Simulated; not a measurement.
**Run report: C₃H₆Zn, single-point calculation**

The run: single-point calculation of C₃H₆Zn, multiplicity 3. Method and program: UKS PBE/ANO-RCC-VTZP.

Some settings of this run were made unusual or wrong on purpose. The geometry comes from this level: PBE0-D4/def2-TZVP. Figures and captions count atoms from 1; the log counts them from 0 in places.

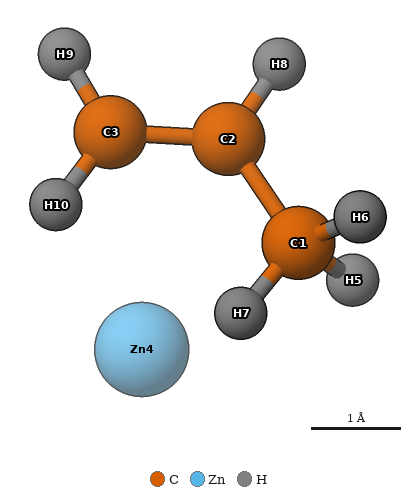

The structure (ball-and-stick view, seen at a tilt; atoms are numbered from 1 in the order of the input). Sticks mark near contacts. Bond lengths as drawn: C–C 1.33 to 1.49 Å and C–H 1.08 to 1.10 Å.

### The input
```yaml
crystal:
  periodic: [false, false, false]
  atoms:
    - {symbol: C, position_ang: [-0.968299, 0.631469, -0.337845]}
    - {symbol: C, position_ang: [-0.273073, -0.326287, 0.565060]}
    - {symbol: C, position_ang: [0.994536, -0.233067, 0.943821]}
    - {symbol: Zn, position_ang: [1.606481, -1.211244, -2.568046]}
    - {symbol: H, position_ang: [-1.320549, 0.127172, -1.244451]}
    - {symbol: H, position_ang: [-1.852299, 1.058596, 0.145672]}
    - {symbol: H, position_ang: [-0.310174, 1.449244, -0.637471]}
    - {symbol: H, position_ang: [-0.865077, -1.166686, 0.922659]}
    - {symbol: H, position_ang: [1.446931, -0.967842, 1.599526]}
    - {symbol: H, position_ang: [1.624524, 0.587545, 0.614077]}
basis:
  gaussian: {orbitals: ANO-RCC-VTZP, final_grid: {core_spheres: 1, valence_spheres: 1, degree: 5}}
magnetization: {spin_polarized: true, initial_magnetization: 2}
hamiltonian: {xc: {name: PBE}}
output: {forces: true}
```

Machine: 4 threads of Arm Neoverse V1, 23 GiB of memory available, shared host.

Command:
```bash
dft run in.yaml --threads 4 --pin off --events-out ev --progress --plain --max-ram 10444MiB
```

### Output
```
Functional definition: PBE
  name "PBE"
  cite "Perdew, Burke & Ernzerhof, Phys. Rev. Lett. 77, 3865 (1996) doi:10.1103/PhysRevLett.77.3865"
  parent pbe
  parameter kappa = 0.804
  parameter beta = 0.06672455060314922
  exchange = pbe_x(kappa = kappa, mu = beta*pi^2/3)
  correlation = pbe_c(beta = beta)
1525 factors; their error is unknown
mean field evaluation 1: about -52038.8681 eV, gradient 7.0e1 eV
mean field evaluation 2: about -51626.1183 eV, gradient 2.0e2 eV
mean field evaluation 4: about -52041.3371 eV, gradient 5.3e1 eV
mean field evaluation 8: about -52065.2847 eV, gradient 3.1e0 eV
mean field evaluation 16: about -52057.5334 eV, gradient 3.4e1 eV
mean field evaluation 32: about -52069.8905 eV, gradient 2.4e-5 eV
mean field evaluation 64: about -52069.5218 eV, gradient 3.3e0 eV
a density is far from that of the atoms, so the factors are made again for it
1510 factors; integrals over basis functions are off by at most 8.0e-4 eV
mean field -52069.88647667 eV, -1913.5330337808 hartree, gradient 1.9e-5 eV, S^2 2.023641; 0 other end points of the search recorded, 0 dependent functions left out
the calculation of the forces begins
reference -52069.88648697 eV, -1913.5330341595 hartree; 28, 26 occupied and 205, 207 virtual orbitals, 1510 factors
Total energy: -52069.88648697 eV, -1913.5330341595 hartree
Relativity: scalar
Atom 0 at    -0.968299     0.631469    -0.337845 Å, force     4.979845    -5.557937     3.837789 eV/Å
Atom 1 at    -0.273073    -0.326287     0.565060 Å, force     7.553422     4.091449    -2.329166 eV/Å
Atom 2 at     0.994536    -0.233067     0.943821 Å, force   -13.160941    -1.287887    -5.502473 eV/Å
Atom 3 at     1.606481    -1.211244    -2.568046 Å, force    -0.274527    -1.119896     0.869420 eV/Å
Atom 4 at    -1.320549     0.127172    -1.244451 Å, force     1.314028     2.089751     5.334862 eV/Å
Atom 5 at    -1.852299     1.058596     0.145672 Å, force     5.764863    -3.052005    -1.980487 eV/Å
Atom 6 at    -0.310174     1.449244    -0.637471 Å, force    -2.406010    -2.224431     3.949443 eV/Å
Atom 7 at    -0.865077    -1.166686     0.922659 Å, force     3.841140     5.291028    -2.268769 eV/Å
Atom 8 at     1.446931    -0.967842     1.599526 Å, force    -2.775972     4.726683    -3.604694 eV/Å
Atom 9 at     1.624524     0.587545     0.614077 Å, force    -4.835849    -2.956756     1.694076 eV/Å
Dipole moment:     0.290929    -0.658509    -0.264625 e Å
```

### What the run reported

- outcome: converged
- total energy: −52069.8865 eV
- ⟨S²⟩: 2.024
- SCF solution under orbital rotations: stable
- largest force (length of the vector): 14.323 eV/Å
- dipole moment: 3.68 D
- wall time: 34 s (CPU time 2.1 min)
- peak memory: 1 GiB

The input was spoiled on purpose: grid. The program still converged, but the numbers can't be taken as results for the intended system.
